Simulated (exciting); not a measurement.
# X-ray absorption near the Zr L₃ edge of ZrS₂: the core exciton

ZrS₂, trigonal, space group P3̄m1 (No. 164); a = 3.630 Å and c = 5.850 Å. The absorbing Zr atom has six S at 2.55 Å as nearest neighbours. The Zr L₃ edge comes from the Bethe–Salpeter equation on LDA bands in exciting, an all-electron program, with 30 empty bands on 5 × 5 × 2 k-points and a Lorentzian half width of 0.79 eV. The legend names which part of the interaction between the excited electron and the core hole is kept.

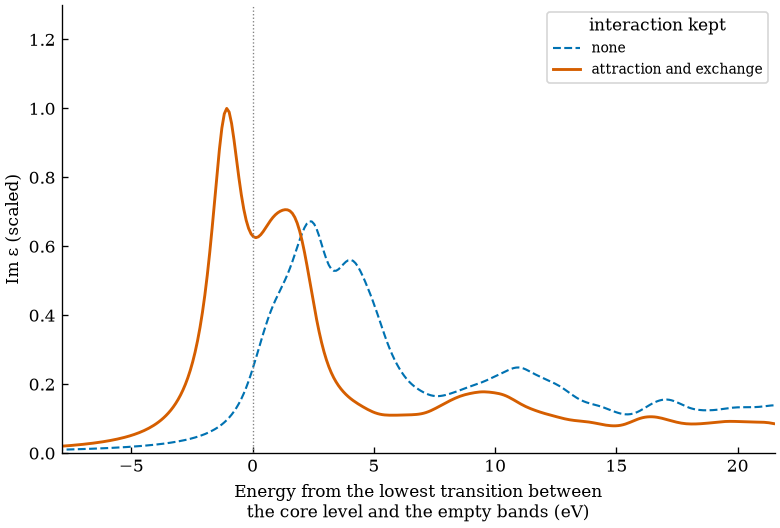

In the range drawn the curve without any interaction is highest at 2.4 eV, the one with the full interaction at −1.1 eV. Of the absorption drawn, the part below 3 eV rises from 32 to 64 %: the attraction between the electron and the hole moves weight down. The maximum at −1.1 eV lies under the onset: there the electron is bound to the core hole. On 50 k-points such energies aren't converged. Leaving out the exchange part of the interaction changes the curve by at most 1 % of its height. With 50 k-points the small features at higher energy aren't all real.

Values given without a source come from calculations.

Wall times in the study that this comes from, which may hold more runs than are used here (exciting, LDA, LAPW, ZrS2, 3 atoms, k-mesh 5×5×2), on shared hosts:

| run | empty bands | hardware | runs | wall time |
| --- | --- | --- | --- | --- |
| SCF | – | 4 MPI ranks of Arm Neoverse V2 | 2 | 15 to 18 s each |
| core-level BSE | 30 | 4 MPI ranks of Arm Neoverse V2 | 1 | 12 min |
| independent-particle core spectrum, from stored matrix elements | 30 | 4 threads of Arm Neoverse V2 | 1 | 1.5 s |
| core-level BSE without exchange, from stored matrix elements | 30 | 4 threads of Arm Neoverse V2 | 1 | 2.1 min |

Each time is that of one step. Some steps read the files of earlier runs, which need not all be listed here.
